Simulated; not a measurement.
**NH₃ (triplet): one geometry, many settings at distance H1–H2 along a hydrogen transfer = 1.046 Å**

Aim: run NH₃ (triplet) at one geometry under a spread of methods and options, and see what each costs and gives.

Program: an electronic-structure code, Gaussian basis. Level of theory: the settings change from run to run. These are calculated values, not measurements.

6 further runs of the same task are left out: 6 that didn't finish.

**1. What is computed**

The geometry derives from fragments relaxed apart (PBE0/def2-TZVP) and kept rigid, so it is no stationary point. A hydrogen atom is moved between rigid fragments.

4 atoms, charge 0, spin multiplicity 3.

Atoms are counted from 1 here; the program's logs count them from 0.

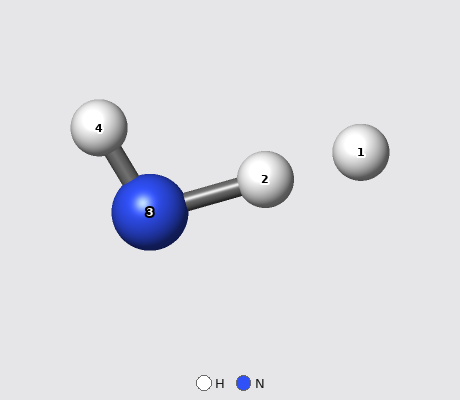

The structure; hydrogen white, nitrogen blue; atoms are numbered from 1 in the order of the file.

**2. HF/STO-3G**

Input file in.yaml:

```yaml
crystal:
  periodic: [false, false, false]
  atoms:
    - {symbol: H, position_ang: [-2.115282, 0.059434, 0.000000]}
    - {symbol: H, position_ang: [-1.069282, 0.059434, 0.000000]}
    - {symbol: N, position_ang: [0.195718, 0.059434, 0.000000]}
    - {symbol: H, position_ang: [0.464799, -0.944792, 0.000000]}
basis:
  gaussian: {orbitals: STO-3G}
magnetization: {spin_polarized: true, initial_magnetization: 2}
hamiltonian: {xc: hf}
accuracy: high
output: {orbitals: {seedname: orbitals}}
```

Started as:

```sh
$ dft run in.yaml --threads 1 --pin off --events-out ev --progress --plain --max-ram 2393MiB
```

Standard output:

```text
Functional definition: HF
  name "HF"
  cite "Fock, Z. Phys. 61, 126 (1930) doi:10.1007/BF01340294"
  parent pbe
  exchange = exact_x
  correlation = 0
108 factors; integrals over basis functions are off by at most 2.1e-8 eV
mean field evaluation 1: about -1504.1646 eV, gradient 6.4e0 eV
mean field evaluation 2: about -1504.1979 eV, gradient 6.3e0 eV
mean field evaluation 4: about -1504.7797 eV, gradient 9.2e-1 eV
mean field evaluation 8: about -1504.7980 eV, gradient 5.8e-2 eV
mean field -1504.79814702 eV, -55.3003119143 hartree, gradient 2.4e-8 eV, S^2 2.076521; 0 other end points of the search recorded, 0 dependent functions left out
reference -1504.79814702 eV, -55.3003119143 hartree; 6, 4 occupied and 2, 4 virtual orbitals, 108 factors
Total energy: -1504.79814702 eV, -55.3003119143 hartree
```

It took 0.09 s on 1 thread of Intel Xeon Platinum 8259CL at 2.50GHz, shared host.

From the report: ⟨S²⟩ of the determinant 2.077 (pure triplet: 2.00).

**3. MRCISD+Q(relaxed)(2,5)/6-31G***

in.yaml, as its differences from that of step 2:

```diff
@@ -8,6 +8,5 @@
 basis:
-  gaussian: {orbitals: STO-3G}
-magnetization: {spin_polarized: true, initial_magnetization: 2}
-hamiltonian: {xc: hf}
+  gaussian: {orbitals: "6-31G*"}
+magnetization: {spin_polarized: false, initial_magnetization: 2}
+correlation: {method: fic_mrcisd_q_relaxed, electrons: all, active_space: {window: {electrons: 2, orbitals: 5}, states: [{multiplicity: 3, weights: [0.5, 1]}], root: 0}}
 accuracy: high
-output: {orbitals: {seedname: orbitals}}
```

Launched as before.

Standard output:

```text
Functional definition: HF
  name "HF"
  cite "Fock, Z. Phys. 61, 126 (1930) doi:10.1007/BF01340294"
  parent pbe
  exchange = exact_x
  correlation = 0
394 factors; integrals over basis functions are off by at most 7.2e-9 eV
mean field evaluation 1: about -1523.5824 eV, gradient 1.1e1 eV
mean field evaluation 2: about -1523.5823 eV, gradient 1.1e1 eV
mean field evaluation 4: about -1524.0241 eV, gradient 2.2e0 eV
mean field evaluation 8: about -1524.0399 eV, gradient 9.9e-3 eV
mean field evaluation 16: about -1524.0258 eV, gradient 3.2e-1 eV
mean field -1524.03994784 eV, -56.0074350516 hartree, gradient 3.5e-8 eV, S^2 2.000000; 2 other end points of the search recorded, 0 dependent functions left out
reference -1524.03994784 eV, -56.0074350516 hartree; 6, 4 occupied and 15, 17 virtual orbitals, 394 factors
state -1523.78614655 eV, -55.9981080264 hartree
state -1514.86723587 eV, -55.6703441043 hartree
contracted CI cycle   1: correlation 0.00000000 eV, 0.0000000000 hartree, residual 2.09e1 eV
contracted CI cycle   2: correlation -4.58151272 eV, -0.1683674869 hartree, residual 3.97e0 eV
contracted CI cycle   3: correlation -4.84144131 eV, -0.1779196865 hartree, residual 1.54e0 eV
contracted CI cycle   4: correlation -4.88355364 eV, -0.1794672860 hartree, residual 6.56e-1 eV
contracted CI cycle   5: correlation -4.89068412 eV, -0.1797293263 hartree, residual 2.74e-1 eV
contracted CI cycle   6: correlation -4.89242410 eV, -0.1797932696 hartree, residual 1.51e-1 eV
contracted CI cycle   7: correlation -4.89284421 eV, -0.1798087082 hartree, residual 6.02e-2 eV
contracted CI cycle   8: correlation -4.89290475 eV, -0.1798109331 hartree, residual 2.06e-2 eV
contracted CI cycle   9: correlation -4.89291217 eV, -0.1798112059 hartree, residual 7.85e-3 eV
contracted CI cycle  10: correlation -4.89291343 eV, -0.1798112519 hartree, residual 3.41e-3 eV
contracted CI cycle  11: correlation -4.89291365 eV, -0.1798112599 hartree, residual 1.32e-3 eV
contracted CI cycle  12: correlation -4.89291367 eV, -0.1798112608 hartree, residual 4.20e-4 eV
contracted CI cycle  13: correlation -4.89291367 eV, -0.1798112609 hartree, residual 1.40e-4 eV
contracted CI cycle  14: correlation -4.89291367 eV, -0.1798112610 hartree, residual 5.02e-5 eV
contracted CI cycle  15: correlation -4.89291367 eV, -0.1798112610 hartree, residual 1.77e-5 eV
contracted CI cycle  16: correlation -4.89291367 eV, -0.1798112610 hartree, residual 7.48e-6 eV
contracted CI cycle  17: correlation -4.89291367 eV, -0.1798112610 hartree, residual 2.92e-6 eV
state -1523.78614655 eV, -55.9981080264 hartree; corrected -1529.16053204 eV, -56.1956130502 hartree
contracted CI cycle   1: correlation 0.00000000 eV, 0.0000000000 hartree, residual 1.99e1 eV
contracted CI cycle   2: correlation -4.33981406 eV, -0.1594852250 hartree, residual 4.30e0 eV
contracted CI cycle   3: correlation -4.75452962 eV, -0.1747257408 hartree, residual 2.34e0 eV
contracted CI cycle   4: correlation -4.95151267 eV, -0.1819647344 hartree, residual 1.98e0 eV
contracted CI cycle   5: correlation -5.30271911 eV, -0.1948713328 hartree, residual 3.93e0 eV
contracted CI cycle   6: correlation -4.52809267 eV, -0.1664043363 hartree, residual 3.27e0 eV
contracted CI cycle   7: correlation -4.68357169 eV, -0.1721180850 hartree, residual 1.62e0 eV
contracted CI cycle   8: correlation -5.01950782 eV, -0.1844635101 hartree, residual 7.11e0 eV
contracted CI cycle   9: correlation -4.76722850 eV, -0.1751924162 hartree, residual 1.28e0 eV
contracted CI cycle  10: correlation -4.79865023 eV, -0.1763471433 hartree, residual 1.07e0 eV
contracted CI cycle  11: correlation -4.84375220 eV, -0.1780046101 hartree, residual 1.10e0 eV
contracted CI cycle  12: correlation -4.91639559 eV, -0.1806742056 hartree, residual 2.17e0 eV
contracted CI cycle  13: correlation -4.82534951 eV, -0.1773283238 hartree, residual 1.33e0 eV
contracted CI cycle  14: correlation -4.74993187 eV, -0.1745567767 hartree, residual 1.47e0 eV
contracted CI cycle  15: correlation -4.78484752 eV, -0.1758399030 hartree, residual 6.14e-1 eV
contracted CI cycle  16: correlation -4.81182269 eV, -0.1768312224 hartree, residual 1.51e0 eV
contracted CI cycle  17: correlation -4.77591515 eV, -0.1755116445 hartree, residual 7.84e0 eV
contracted CI cycle  18: correlation -4.80465620 eV, -0.1765678585 hartree, residual 3.60e-1 eV
contracted CI cycle  19: correlation -4.80836438 eV, -0.1767041319 hartree, residual 2.33e-1 eV
contracted CI cycle  20: correlation -4.81029569 eV, -0.1767751060 hartree, residual 4.72e-1 eV
contracted CI cycle  21: correlation -4.81032224 eV, -0.1767760818 hartree, residual 3.96e-1 eV
contracted CI cycle  22: correlation -4.81009249 eV, -0.1767676385 hartree, residual 1.29e-1 eV
contracted CI cycle  23: correlation -4.81087132 eV, -0.1767962600 hartree, residual 1.80e-1 eV
contracted CI cycle  24: correlation -4.80803317 eV, -0.1766919602 hartree, residual 5.06e-1 eV
contracted CI cycle  25: correlation -4.80949054 eV, -0.1767455172 hartree, residual 1.14e-1 eV
contracted CI cycle  26: correlation -4.80946201 eV, -0.1767444688 hartree, residual 1.47e-1 eV
contracted CI cycle  27: correlation -4.80970884 eV, -0.1767535398 hartree, residual 4.72e-2 eV
contracted CI cycle  28: correlation -4.80975888 eV, -0.1767553786 hartree, residual 2.85e-2 eV
contracted CI cycle  29: correlation -4.80978276 eV, -0.1767562564 hartree, residual 2.22e-2 eV
contracted CI cycle  30: correlation -4.80978091 eV, -0.1767561881 hartree, residual 2.84e-2 eV
contracted CI cycle  31: correlation -4.80979667 eV, -0.1767567675 hartree, residual 1.87e-2 eV
contracted CI cycle  32: correlation -4.80980312 eV, -0.1767570044 hartree, residual 1.18e-2 eV
contracted CI cycle  33: correlation -4.80980910 eV, -0.1767572241 hartree, residual 1.30e-2 eV
contracted CI cycle  34: correlation -4.80980735 eV, -0.1767571600 hartree, residual 1.80e-2 eV
contracted CI cycle  35: correlation -4.80939642 eV, -0.1767420584 hartree, residual 1.20e0 eV
contracted CI cycle  36: correlation -4.80979787 eV, -0.1767568114 hartree, residual 1.61e-2 eV
contracted CI cycle  37: correlation -4.80980172 eV, -0.1767569529 hartree, residual 5.20e-3 eV
contracted CI cycle  38: correlation -4.80980510 eV, -0.1767570773 hartree, residual 4.93e-2 eV
contracted CI cycle  39: correlation -4.80980217 eV, -0.1767569695 hartree, residual 7.61e-3 eV
contracted CI cycle  40: correlation -4.80980240 eV, -0.1767569779 hartree, residual 1.78e-3 eV
contracted CI cycle  41: correlation -4.80980249 eV, -0.1767569814 hartree, residual 1.22e-3 eV
contracted CI cycle  42: correlation -4.80980256 eV, -0.1767569839 hartree, residual 2.17e-3 eV
contracted CI cycle  43: correlation -4.80980261 eV, -0.1767569856 hartree, residual 2.03e-3 eV
contracted CI cycle  44: correlation -4.80980261 eV, -0.1767569856 hartree, residual 1.99e-3 eV
contracted CI cycle  45: correlation -4.80980225 eV, -0.1767569727 hartree, residual 4.92e-3 eV
contracted CI cycle  46: correlation -4.80980247 eV, -0.1767569806 hartree, residual 1.30e-3 eV
contracted CI cycle  47: correlation -4.80980250 eV, -0.1767569817 hartree, residual 7.21e-4 eV
contracted CI cycle  48: correlation -4.80980250 eV, -0.1767569815 hartree, residual 1.05e-3 eV
contracted CI cycle  49: correlation -4.80980251 eV, -0.1767569822 hartree, residual 4.60e-4 eV
contracted CI cycle  50: correlation -4.80980252 eV, -0.1767569823 hartree, residual 2.33e-4 eV
contracted CI cycle  51: correlation -4.80980252 eV, -0.1767569824 hartree, residual 1.28e-4 eV
contracted CI cycle  52: correlation -4.80980252 eV, -0.1767569824 hartree, residual 1.43e-4 eV
contracted CI cycle  53: correlation -4.80980252 eV, -0.1767569824 hartree, residual 1.44e-4 eV
contracted CI cycle  54: correlation -4.80980252 eV, -0.1767569825 hartree, residual 3.93e-4 eV
contracted CI cycle  55: correlation -4.80980252 eV, -0.1767569824 hartree, residual 1.81e-4 eV
contracted CI cycle  56: correlation -4.80980253 eV, -0.1767569826 hartree, residual 3.46e-3 eV
contracted CI cycle  57: correlation -4.80980252 eV, -0.1767569824 hartree, residual 1.27e-4 eV
contracted CI cycle  58: correlation -4.80980252 eV, -0.1767569824 hartree, residual 6.13e-5 eV
contracted CI cycle  59: correlation -4.80980252 eV, -0.1767569824 hartree, residual 3.89e-5 eV
contracted CI cycle  60: correlation -4.80980252 eV, -0.1767569824 hartree, residual 9.63e-5 eV
contracted CI cycle  61: correlation -4.80980252 eV, -0.1767569824 hartree, residual 1.31e-4 eV
contracted CI cycle  62: correlation -4.80980252 eV, -0.1767569824 hartree, residual 1.78e-5 eV
contracted CI cycle  63: correlation -4.80980252 eV, -0.1767569824 hartree, residual 1.58e-5 eV
contracted CI cycle  64: correlation -4.80980252 eV, -0.1767569824 hartree, residual 6.85e-5 eV
contracted CI cycle  65: correlation -4.80980252 eV, -0.1767569824 hartree, residual 4.25e-5 eV
contracted CI cycle  66: correlation -4.80980252 eV, -0.1767569824 hartree, residual 1.02e-4 eV
contracted CI cycle  67: correlation -4.80980252 eV, -0.1767569824 hartree, residual 1.24e-5 eV
contracted CI cycle  68: correlation -4.80980252 eV, -0.1767569824 hartree, residual 6.83e-6 eV
contracted CI cycle  69: correlation -4.80980252 eV, -0.1767569824 hartree, residual 3.66e-6 eV
contracted CI cycle  70: correlation -4.80980252 eV, -0.1767569824 hartree, residual 4.60e-6 eV
contracted CI cycle  71: correlation -4.80980252 eV, -0.1767569824 hartree, residual 2.41e-6 eV
contracted CI cycle  72: correlation -4.80980252 eV, -0.1767569824 hartree, residual 1.64e-6 eV
contracted CI cycle  73: correlation -4.80980252 eV, -0.1767569824 hartree, residual 2.13e-6 eV
contracted CI cycle  74: correlation -4.80980252 eV, -0.1767569824 hartree, residual 2.77e-6 eV
contracted CI cycle  75: correlation -4.80980252 eV, -0.1767569824 hartree, residual 2.66e-5 eV
contracted CI cycle  76: correlation -4.80980252 eV, -0.1767569824 hartree, residual 2.30e-6 eV
contracted CI cycle  77: correlation -4.80980252 eV, -0.1767569824 hartree, residual 1.07e-6 eV
contracted CI cycle  78: correlation -4.80980252 eV, -0.1767569824 hartree, residual 6.21e-6 eV
contracted CI cycle  79: correlation -4.80980252 eV, -0.1767569824 hartree, residual 1.51e-6 eV
contracted CI cycle  80: correlation -4.80980252 eV, -0.1767569824 hartree, residual 5.20e-7 eV
contracted CI cycle  81: correlation -4.80980252 eV, -0.1767569824 hartree, residual 2.32e-7 eV
contracted CI cycle  82: correlation -4.80980252 eV, -0.1767569824 hartree, residual 2.07e-7 eV
contracted CI cycle  83: correlation -4.80980252 eV, -0.1767569824 hartree, residual 1.80e-7 eV
contracted CI cycle  84: correlation -4.80980252 eV, -0.1767569824 hartree, residual 1.95e-7 eV
contracted CI cycle  85: correlation -4.80980252 eV, -0.1767569824 hartree, residual 9.35e-7 eV
contracted CI cycle  86: correlation -4.80980252 eV, -0.1767569824 hartree, residual 1.60e-7 eV
contracted CI cycle  87: correlation -4.80980252 eV, -0.1767569824 hartree, residual 8.97e-8 eV
contracted CI cycle  88: correlation -4.80980252 eV, -0.1767569824 hartree, residual 1.27e-7 eV
contracted CI cycle  89: correlation -4.80980252 eV, -0.1767569824 hartree, residual 6.61e-8 eV
contracted CI cycle  90: correlation -4.80980252 eV, -0.1767569824 hartree, residual 4.20e-8 eV
contracted CI cycle  91: correlation -4.80980252 eV, -0.1767569824 hartree, residual 2.82e-8 eV
contracted CI cycle  92: correlation -4.80980252 eV, -0.1767569824 hartree, residual 3.60e-8 eV
contracted CI cycle  93: correlation -4.80980252 eV, -0.1767569824 hartree, residual 2.65e-8 eV
contracted CI cycle  94: correlation -4.80980252 eV, -0.1767569824 hartree, residual 3.14e-8 eV
contracted CI cycle  95: correlation -4.80980252 eV, -0.1767569824 hartree, residual 8.50e-8 eV
contracted CI cycle  96: correlation -4.80980252 eV, -0.1767569824 hartree, residual 6.36e-8 eV
contracted CI cycle  97: correlation -4.80980252 eV, -0.1767569824 hartree, residual 2.53e-8 eV
contracted CI cycle  98: correlation -4.80980252 eV, -0.1767569824 hartree, residual 9.14e-9 eV
state -1514.86723587 eV, -55.6703441043 hartree; corrected -1520.69240494 eV, -55.8844151191 hartree
Total energy: -1529.16053204 eV, -56.1956130502 hartree
```

Run time: 3.7 s. Hardware: 1 thread of Intel Xeon Platinum 8259CL at 2.50GHz, shared host.

From the report: 12 determinants; active occupations (of the averaged states) 1.00, 0.67, 0.33, 0.00, 0.00.

**4. CCSD(T)/6-31G**

Input file in.yaml:

```yaml
crystal:
  periodic: [false, false, false]
  atoms:
    - {symbol: H, position_ang: [-2.115282, 0.059434, 0.000000]}
    - {symbol: H, position_ang: [-1.069282, 0.059434, 0.000000]}
    - {symbol: N, position_ang: [0.195718, 0.059434, 0.000000]}
    - {symbol: H, position_ang: [0.464799, -0.944792, 0.000000]}
basis:
  gaussian: {orbitals: 6-31G}
magnetization: {spin_polarized: false, initial_magnetization: 2}
hamiltonian: {xc: {name: B3LYP}}
correlation: {method: ccsd_t, electrons: outside_noble_gas}
```

The command is unchanged.

Standard output:

```text
Functional definition: B3LYP
  name "B3LYP"
  cite "Stephens, Devlin, Chabalowski & Frisch, J. Phys. Chem. 98, 11623 (1994) doi:10.1021/j100096a001"
  cite "Becke, Phys. Rev. A 38, 3098 (1988) doi:10.1103/PhysRevA.38.3098"
  cite "Lee, Yang & Parr, Phys. Rev. B 37, 785 (1988) doi:10.1103/PhysRevB.37.785"
  cite "Vosko, Wilk & Nusair, Can. J. Phys. 58, 1200 (1980) doi:10.1139/p80-159"
  parameter a0 = 0.2
  parameter ax = 0.72
  parameter ac = 0.81
  exchange = (1 - a0 - ax)*slater_x + ax*b88_x + a0*exact_x
  correlation = (1 - ac)*vwn_rpa_c + ac*lyp_c
228 factors; integrals over basis functions are off by at most 6.1e-4 eV
mean field evaluation 1: about -1531.8245 eV, gradient 2.3e1 eV
mean field evaluation 2: about -1531.8189 eV, gradient 2.3e1 eV
mean field evaluation 4: about -1533.2920 eV, gradient 4.4e0 eV
mean field evaluation 8: about -1533.4097 eV, gradient 1.3e-1 eV
mean field evaluation 16: about -1533.4098 eV, gradient 3.0e-6 eV
mean field -1533.40980595 eV, -56.3517709863 hartree, gradient 3.0e-6 eV, S^2 2.000000; 0 other end points of the search recorded, 0 dependent functions left out
1 core orbitals not correlated: weight in the atoms' cores, before any rotation towards them, 1.000 or more for the frozen orbitals, at most 0.000 for the correlated occupied ones
reference -1523.45358926 eV, -55.9858867715 hartree; 5, 3 occupied and 9, 11 virtual orbitals, 228 factors
second order -2.76348427 eV of doubles, -0.34003832 eV of singles
cycle   1  -3.34747811 eV  change   -2.4e-1 eV  update   4.9e-2
cycle   2  -3.51641946 eV  change   -1.7e-1 eV  update   2.1e-2
cycle   3  -3.54569850 eV  change   -2.9e-2 eV  update   7.1e-3
cycle   4  -3.54870084 eV  change   -3.0e-3 eV  update   3.5e-3
cycle   5  -3.54906330 eV  change   -3.6e-4 eV  update   1.6e-3
cycle   6  -3.54934396 eV  change   -2.8e-4 eV  update   7.5e-4
cycle   7  -3.54923162 eV  change    1.1e-4 eV  update   3.0e-4
cycle   8  -3.54920791 eV  change    2.4e-5 eV  update   9.1e-5
cycle   9  -3.54918707 eV  change    2.1e-5 eV  update   3.2e-5
cycle  10  -3.54918297 eV  change    4.1e-6 eV  update   1.5e-5
cycle  11  -3.54917851 eV  change    4.5e-6 eV  update   6.9e-6
perturbative correction -0.04969858 eV, -0.0018263891 hartree
Total energy: -1527.05246636 eV, -56.1181430652 hartree
```

Run time: 0.66 s. Hardware: 1 thread of Intel Xeon Platinum 8259CL at 2.50GHz, shared host.

From the report: correlation -3.5989 eV; T1 0.031; largest double amplitude 0.08. The orbitals are Kohn-Sham ones, so correlation energy and T1 don't compare with those on Hartree-Fock orbitals.

**5. CCSD on UHF/aug-cc-pVDZ**

in.yaml, as its differences from that of step 4:

```diff
@@ -8,5 +8,5 @@
 basis:
-  gaussian: {orbitals: 6-31G}
-magnetization: {spin_polarized: false, initial_magnetization: 2}
-hamiltonian: {xc: {name: B3LYP}}
-correlation: {method: ccsd_t, electrons: outside_noble_gas}
+  gaussian: {orbitals: aug-cc-pVDZ}
+magnetization: {spin_polarized: true, initial_magnetization: 2}
+correlation: {method: ccsd, electrons: all}
+output: {forces: true}
```

Same command.

Standard output:

```text
Functional definition: HF
  name "HF"
  cite "Fock, Z. Phys. 61, 126 (1930) doi:10.1007/BF01340294"
  parent pbe
  exchange = exact_x
  correlation = 0
481 factors; integrals over basis functions are off by at most 1.2e-3 eV
mean field evaluation 1: about -1524.1005 eV, gradient 1.1e1 eV
mean field evaluation 2: about -1524.1007 eV, gradient 1.1e1 eV
mean field evaluation 4: about -1525.0616 eV, gradient 2.2e0 eV
mean field evaluation 8: about -1525.1350 eV, gradient 6.6e-3 eV
mean field evaluation 16: about -1525.1328 eV, gradient 2.2e-1 eV
mean field evaluation 32: about -1522.2805 eV, gradient 6.8e-4 eV
mean field -1525.13502454 eV, -56.0476783784 hartree, gradient 5.9e-6 eV, S^2 2.073132; 1 other end points of the search recorded, 0 dependent functions left out
determinant -1525.13502454 eV, -56.0476783784 hartree, with singles and doubles -1530.24630807 eV, -56.2355145835 hartree
determinant -1522.28052719 eV, -55.9427775354 hartree, with singles and doubles -1527.50110479 eV, -56.1346302234 hartree
reference -1525.13502454 eV, -56.0476783784 hartree; 6, 4 occupied and 44, 46 virtual orbitals, 481 factors
second order -4.33750075 eV of doubles, -0.00000000 eV of singles
cycle   1  -5.09562027 eV  change   -2.3e-1 eV  update   2.3e-2
cycle   2  -5.11245682 eV  change   -1.7e-2 eV  update   7.9e-3
cycle   3  -5.11797652 eV  change   -5.5e-3 eV  update   3.7e-3
cycle   4  -5.12041438 eV  change   -2.4e-3 eV  update   1.2e-3
cycle   5  -5.12097712 eV  change   -5.6e-4 eV  update   4.3e-4
cycle   6  -5.12114781 eV  change   -1.7e-4 eV  update   1.7e-4
cycle   7  -5.12116843 eV  change   -2.1e-5 eV  update   7.3e-5
cycle   8  -5.12116606 eV  change    2.4e-6 eV  update   3.3e-5
cycle   9  -5.12116511 eV  change    9.5e-7 eV  update   1.7e-5
cycle  10  -5.12116356 eV  change    1.5e-6 eV  update   8.8e-6
cycle  11  -5.12116339 eV  change    1.7e-7 eV  update   4.2e-6
cycle  12  -5.12116321 eV  change    1.8e-7 eV  update   1.9e-6
cycle  13  -5.12116310 eV  change    1.1e-7 eV  update   8.2e-7
the calculation of the forces begins
Total energy: -1530.25618764 eV, -56.2358776509 hartree
Atom 0 at    -2.115282     0.059434     0.000000 Å, force     0.800330    -0.126270     0.000000 eV/Å
Atom 1 at    -1.069282     0.059434     0.000000 Å, force    -0.162498    -0.064874    -0.000000 eV/Å
Atom 2 at     0.195718     0.059434     0.000000 Å, force    -0.321314     0.399328     0.000000 eV/Å
Atom 3 at     0.464799    -0.944792     0.000000 Å, force    -0.316517    -0.208185    -0.000000 eV/Å
Dipole moment:    -0.011884    -0.280071     0.000000 e Å
```

It took 4.9 s on 1 thread of Intel Xeon Platinum 8259CL at 2.50GHz, shared host.

From the report: ⟨S²⟩ of the determinant 2.073 (pure triplet: 2.00); correlation -5.1212 eV; T1 0.021; largest double amplitude 0.03.

**6. The runs in one table**

Where basis and cores are those of an earlier FCI/6-31G run (-1527.0807 eV), and the state is the same kind, the miss against it is given.

```csv
level,correlated,functions,energy (eV),from FCI (meV),time
HF/STO-3G,,8,-1504.7981,,0.09 s
"MRCISD+Q(relaxed)(2,5)/6-31G* (lowest root of an average)",all,21,-1529.1605,,3.7 s
CCSD(T)/6-31G (on B3LYP orbitals),outside noble gas,15,-1527.0525,28.2,0.66 s
CCSD on UHF/aug-cc-pVDZ,all,50,-1530.2562,,4.9 s
```

**7. What came out**

```
quantity                           value
    runs                               4
quickest               HF/STO-3G, 0.09 s
 slowest  CCSD on UHF/aug-cc-pVDZ, 4.9 s
```

**Reading.** Total energies in different bases, with other cores or another treatment of relativity can't be set against each other. CCSD on UHF/aug-cc-pVDZ took 55 times as long as HF/STO-3G; the jobs differ in more than the method. Cores frozen from Kohn-Sham orbitals shift the total energy.
